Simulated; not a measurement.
# The series with 83 electrons, Bi to Md¹⁸⁺

Aim: how levels and radii change as the nucleus grows at a fixed number of electrons, each ion in its NIST ground configuration.

The numbers are computed with a radial shooting solver on a logarithmic mesh, Libxc functionals (scalar-relativistic Kohn-Sham, PBEsol, spin-polarised, spherical densities, point nucleus; open shells are filled with parallel spins first), except any that are marked as measured or tabulated.

## (1) The system

```
electrons     : 83
ions          : Bi, Rn³⁺, Ac⁶⁺, U⁹⁺, Am¹²⁺, Cf¹⁵⁺, Md¹⁸⁺
configuration : NIST ground configuration of each
```

In the logs a row gives level, spin channel, occupation and eigenvalue; Etot, Ekin, Encl (electron-nucleus), Eh (Hartree) and Exc are energies, all in hartree; err is the last residual, it the number of iterations.

## (2) Bi, [Hg] 6p3

The run's settings:

```text
Z 83
configuration [Hg] 6p3
relativity scalar-relativistic
functional pbe_sol,pbe_sol
spin polarised
nucleus point
c 137.035999084
```

The program printed:

```text
1s      1   1.0000       -3331.60761751
2s      1   1.0000        -598.59603440
2p      1   3.0000        -511.98695886
3s      1   1.0000        -144.47972485
3p      1   3.0000        -119.74455246
3d      1   5.0000         -94.92552931
4s      1   1.0000         -33.14130423
4p      1   3.0000         -25.03861044
4d      1   5.0000         -15.78824499
4f      1   7.0000          -5.60010779
5s      1   1.0000          -5.79132963
5p      1   3.0000          -3.51361491
5d      1   5.0000          -0.99053875
6s      1   1.0000          -0.55183638
6p      1   3.0000          -0.19103429
1s      2   1.0000       -3331.60627793
2s      2   1.0000        -598.59559551
2p      2   3.0000        -511.98608907
3s      2   1.0000        -144.47897838
3p      2   3.0000        -119.74370671
3d      2   5.0000         -94.92479248
4s      2   1.0000         -33.14008793
4p      2   3.0000         -25.03728790
4d      2   5.0000         -15.78675110
4f      2   7.0000          -5.59840487
5s      2   1.0000          -5.78795370
5p      2   3.0000          -3.51019842
5d      2   5.0000          -0.97928984
6s      2   1.0000          -0.49444876
6p      2   0.0000          -0.12190418
Etot -21525.12060699333
Ekin 24423.571519697936
Encl -53822.47605935467
Eh 8262.711749958004
Exc -388.9278172946046
err 1.2745289412134566e-08
it 14
```

Highest occupied level: 6p up at -5.198 eV.

From the orbitals of this run (lengths in bohr):

```csv
level,occupation,energy (eV),<r>,outermost maximum (interpolated),90 % within,nodes
5p up,3,-95.610,0.9483,0.860,1.37,3
5p down,3,-95.517,0.9477,0.860,1.36,3
5d up,5,-26.954,1.241,1.03,1.87,2
5d down,5,-26.648,1.229,1.03,1.85,2
6s up,1,-15.016,2.185,1.88,3.20,5
6s down,1,-13.455,2.151,1.85,3.15,5
6p up,3,-5.198,3.005,2.47,4.52,4
6p down,0,-3.317,3.069,2.43,4.70,4
```

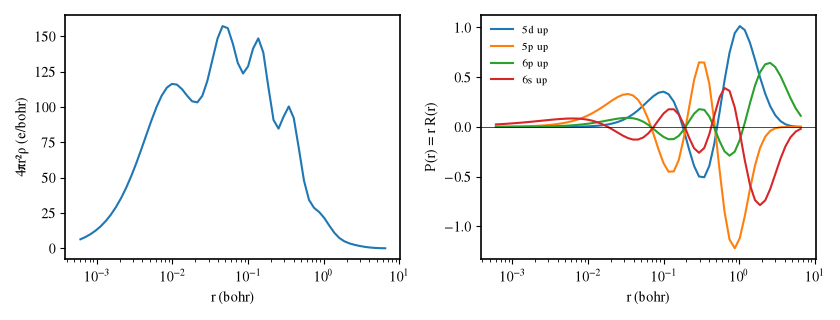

Radial density (left) and radial functions of outer levels (right).

## (3) Rn³⁺, [Hg] 6p3

Changes since step 2:

```diff
@@ -1,2 +1,2 @@
-Z 83
+Z 86
 configuration [Hg] 6p3
```

The program printed:

```text
1s      1   1.0000       -3625.38317532
2s      1   1.0000        -661.12242511
2p      1   3.0000        -560.59514681
3s      1   1.0000        -163.00781279
3p      1   3.0000        -134.59729249
3d      1   5.0000        -107.43174748
4s      1   1.0000         -39.72837881
4p      1   3.0000         -30.42998700
4d      1   5.0000         -20.23546342
4f      1   7.0000          -9.12145963
5s      1   1.0000          -8.56389100
5p      1   3.0000          -5.84569964
5d      1   5.0000          -2.84770071
6s      1   1.0000          -1.90971706
6p      1   3.0000          -1.31137206
1s      2   1.0000       -3625.38004655
2s      2   1.0000        -661.12103036
2p      2   3.0000        -560.59285063
3s      2   1.0000        -163.00591345
3p      2   3.0000        -134.59516812
3d      2   5.0000        -107.42978489
4s      2   1.0000         -39.72529994
4p      2   3.0000         -30.42668639
4d      2   5.0000         -20.23178726
4f      2   7.0000          -9.11743764
5s      2   1.0000          -8.55541723
5p      2   3.0000          -5.83688641
5d      2   5.0000          -2.82906631
6s      2   1.0000          -1.82545710
6p      2   0.0000          -1.21340978
Etot -23548.338119718548
Ekin 27024.750190458228
Encl -59015.14219034632
Eh 8854.645111504607
Exc -412.5912313350633
err 3.202399824832405e-09
it 15
```

The top filled level is 6p up, -35.684 eV.

## (4) Ac⁶⁺, [Hg] 6p3

Changes since step 3:

```diff
@@ -1,2 +1,2 @@
-Z 86
+Z 89
 configuration [Hg] 6p3
```

The program printed:

```text
1s      1   1.0000       -3937.87037797
2s      1   1.0000        -728.90961109
2p      1   3.0000        -612.25599876
3s      1   1.0000        -183.54052911
3p      1   3.0000        -150.88976572
3d      1   5.0000        -121.17954927
4s      1   1.0000         -47.36734894
4p      1   3.0000         -36.69177529
4d      1   5.0000         -25.48164348
4f      1   7.0000         -13.41847310
5s      1   1.0000         -11.99986252
5p      1   3.0000          -8.76900320
5d      1   5.0000          -5.26429983
6s      1   1.0000          -3.71083447
6p      1   3.0000          -2.85529339
1s      2   1.0000       -3937.86538266
2s      2   1.0000        -728.90717479
2p      2   3.0000        -612.25219886
3s      2   1.0000        -183.53742095
3p      2   3.0000        -150.88631834
3d      2   5.0000        -121.17631237
4s      2   1.0000         -47.36240961
4p      2   3.0000         -36.68650949
4d      2   5.0000         -25.47584709
4f      2   7.0000         -13.41233447
5s      2   1.0000         -11.98688394
5p      2   3.0000          -8.75538016
5d      2   5.0000          -5.24026129
6s      2   1.0000          -3.60762416
6p      2   0.0000          -2.73685502
Etot -25689.812061678167
Ekin 29849.401276018463
Encl -64537.532151766085
Eh 9434.725614763895
Exc -436.40680069443863
err 1.42242987034617e-08
it 14
```

Highest occupied level: 6p up at -77.696 eV.

## (5) U⁹⁺, [Hg] 6p3

Changes since step 4:

```diff
@@ -1,2 +1,2 @@
-Z 89
+Z 92
 configuration [Hg] 6p3
```

The program printed:

```text
1s      1   1.0000       -4270.31927004
2s      1   1.0000        -802.27800713
2p      1   3.0000        -666.92669325
3s      1   1.0000        -206.09393880
3p      1   3.0000        -168.54379396
3d      1   5.0000        -136.07392658
4s      1   1.0000         -55.99487766
4p      1   3.0000         -43.73023006
4d      1   5.0000         -31.42757508
4f      1   7.0000         -18.39067729
5s      1   1.0000         -16.01620153
5p      1   3.0000         -12.19100539
5d      1   5.0000          -8.14918490
6s      1   1.0000          -5.89196195
6p      1   3.0000          -4.75042241
1s      2   1.0000       -4270.31233766
2s      2   1.0000        -802.27447461
2p      2   3.0000        -666.92134239
3s      2   1.0000        -206.08958433
3p      2   3.0000        -168.53900263
3d      2   5.0000        -136.06939750
4s      2   1.0000         -55.98810683
4p      2   3.0000         -43.72303763
4d      2   5.0000         -31.41973260
4f      2   7.0000         -18.38257441
5s      2   1.0000         -15.99917138
5p      2   3.0000         -12.17304285
5d      2   5.0000          -8.12051228
6s      2   1.0000          -5.77275272
6p      2   0.0000          -4.61437352
Etot -27953.94023091271
Ekin 32922.22519988121
Encl -70426.61193810232
Eh 10010.976214702461
Exc -460.5297073940682
err 9.618518825024012e-09
it 14
```

Highest occupied level: 6p up at -129.27 eV.

## (6) Am¹²⁺, [Hg] 5f1 6p2

The run's settings:

```text
Z 95
configuration [Hg] 5f1 6p2
relativity scalar-relativistic
functional pbe_sol,pbe_sol
spin polarised
nucleus point
c 137.035999084
```

The program printed:

```text
1s      1   1.0000       -4624.08424696
2s      1   1.0000        -881.46849121
2p      1   3.0000        -724.41513633
3s      1   1.0000        -230.52687947
3p      1   3.0000        -187.30592669
3d      1   5.0000        -151.84307039
4s      1   1.0000         -65.38893439
4p      1   3.0000         -51.28877318
4d      1   5.0000         -37.81117778
4f      1   7.0000         -23.77193981
5s      1   1.0000         -20.39740245
5p      1   3.0000         -15.89878682
5d      1   5.0000         -11.30672797
5f      1   1.0000          -6.89355764
6s      1   1.0000          -8.33369448
6p      1   2.0000          -6.88242161
1s      2   1.0000       -4624.07848138
2s      2   1.0000        -881.46523595
2p      2   3.0000        -724.41042225
3s      2   1.0000        -230.51686294
3p      2   3.0000        -187.29528340
3d      2   5.0000        -151.83402751
4s      2   1.0000         -65.37913815
4p      2   3.0000         -51.27917599
4d      2   5.0000         -37.80066075
4f      2   7.0000         -23.75914400
5s      2   1.0000         -20.36296574
5p      2   3.0000         -15.85777768
5d      2   5.0000         -11.25314243
5f      2   0.0000          -6.81094105
6s      2   1.0000          -8.20962318
6p      2   0.0000          -6.75011997
Etot -30346.059054291352
Ekin 36273.3040401008
Encl -76738.09233600029
Eh 10604.138602226467
Exc -485.40936061832195
err 5.7253025076934775e-09
it 14
```

6p up is the highest filled level (-187.28 eV).

## (7) Cf¹⁵⁺, [Hg] 5f3

The run's settings:

```text
Z 98
configuration [Hg] 5f3
relativity scalar-relativistic
functional pbe_sol,pbe_sol
spin polarised
nucleus point
c 137.035999084
```

The program printed:

```text
1s      1   1.0000       -5000.88979945
2s      1   1.0000        -966.91140127
2p      1   3.0000        -784.62696629
3s      1   1.0000        -256.83387098
3p      1   3.0000        -207.03531280
3d      1   5.0000        -168.32545451
4s      1   1.0000         -75.44973349
4p      1   3.0000         -59.22653279
4d      1   5.0000         -44.48574248
4f      1   7.0000         -29.41106858
5s      1   1.0000         -25.04561879
5p      1   3.0000         -19.78853297
5d      1   5.0000         -14.63464069
5f      1   3.0000          -9.63290491
6s      1   1.0000         -10.96573803
1s      2   1.0000       -5000.89009125
2s      2   1.0000        -966.91052914
2p      2   3.0000        -784.62614993
3s      2   1.0000        -256.81096877
3p      2   3.0000        -207.01111515
3d      2   5.0000        -168.30616254
4s      2   1.0000         -75.43478250
4p      2   3.0000         -59.21343909
4d      2   5.0000         -44.47096510
4f      2   7.0000         -29.38850989
5s      2   1.0000         -24.97451434
5p      2   3.0000         -19.70006142
5d      2   5.0000         -14.53333566
5f      2   0.0000          -9.52462933
6s      2   1.0000         -10.86606380
Etot -32873.95996292983
Ekin 39942.054152827455
Encl -83530.9465625402
Eh 11226.426672701318
Exc -511.4942259184092
err 3.585528039491933e-09
it 15
```

Highest occupied level: 5f up at -262.12 eV.

## (8) Md¹⁸⁺, [Hg] 5f3

Changes since step 7:

```diff
@@ -1,2 +1,2 @@
-Z 98
+Z 101
 configuration [Hg] 5f3
```

The program printed:

```text
1s      1   1.0000       -5403.59628938
2s      1   1.0000       -1060.04465254
2p      1   3.0000        -848.35631001
3s      1   1.0000        -286.02783790
3p      1   3.0000        -228.57810693
3d      1   5.0000        -186.34765665
4s      1   1.0000         -87.02343981
4p      1   3.0000         -68.32955844
4d      1   5.0000         -52.22753045
4f      1   7.0000         -36.09115868
5s      1   1.0000         -30.65968026
5p      1   3.0000         -24.48775684
5d      1   5.0000         -18.69685347
5f      1   3.0000         -13.05683115
6s      1   1.0000         -14.17100823
1s      2   1.0000       -5403.59658056
2s      2   1.0000       -1060.04347143
2p      2   3.0000        -848.35512603
3s      2   1.0000        -286.00034573
3p      2   3.0000        -228.54873436
3d      2   5.0000        -186.32404459
4s      2   1.0000         -87.00560650
4p      2   3.0000         -68.31386452
4d      2   5.0000         -52.20967003
4f      2   7.0000         -36.06407973
5s      2   1.0000         -30.57700904
5p      2   3.0000         -24.38676699
5d      2   5.0000         -18.58481823
5f      2   0.0000         -12.94037576
6s      2   1.0000         -14.06914134
Etot -35543.93393946742
Ekin 43978.72807272329
Encl -90802.69157524574
Eh 11817.419559141017
Exc -537.3899960859753
err 2.5528187065834824e-09
it 15
```

Highest occupied level: 5f up at -355.29 eV.

## (9) Results

```csv
ion,E (hartree),ε(5p down) (eV),ε(5d up) (eV),ε(5d down) (eV),ε(6s up) (eV),ε(6s down) (eV),<r>(6s down) (bohr)
Bi,-21525.1206,-95.517,-26.954,-26.648,-15.016,-13.455,2.151
Rn³⁺,-23548.3381,-158.83,-77.490,-76.983,-51.966,-49.673,1.762
Ac⁶⁺,-25689.8121,-238.25,-143.25,-142.59,-100.98,-98.168,1.516
U⁹⁺,-27953.9402,-331.25,-221.75,-220.97,-160.33,-157.08,1.341
Am¹²⁺,-30346.0591,-431.51,-307.67,-306.21,-226.77,-223.40,1.216
Cf¹⁵⁺,-32873.9600,-536.07,-398.23,-395.47,-298.39,-295.68,1.120
Md¹⁸⁺,-35543.9339,-663.60,-508.77,-505.72,-385.61,-382.84,1.027
```

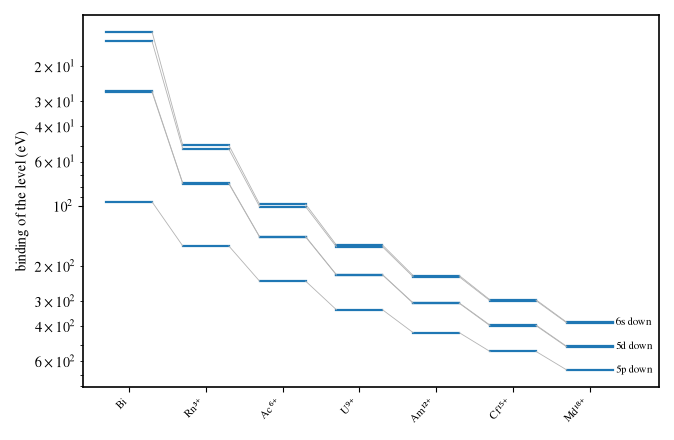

The outer levels along the series, on a logarithmic scale; empty levels red.

Between Bi and Md¹⁸⁺, 6s down binds 28.5 times more strongly and its mean radius falls by a factor 2.09. The order of these tabulated levels, which need not hold every outer shell, does not change along the series.

Run times: 7 timed runs behind this needed 0.34 to 0.43 s of wall time each (median 0.37 s), on one thread (processor not recorded).
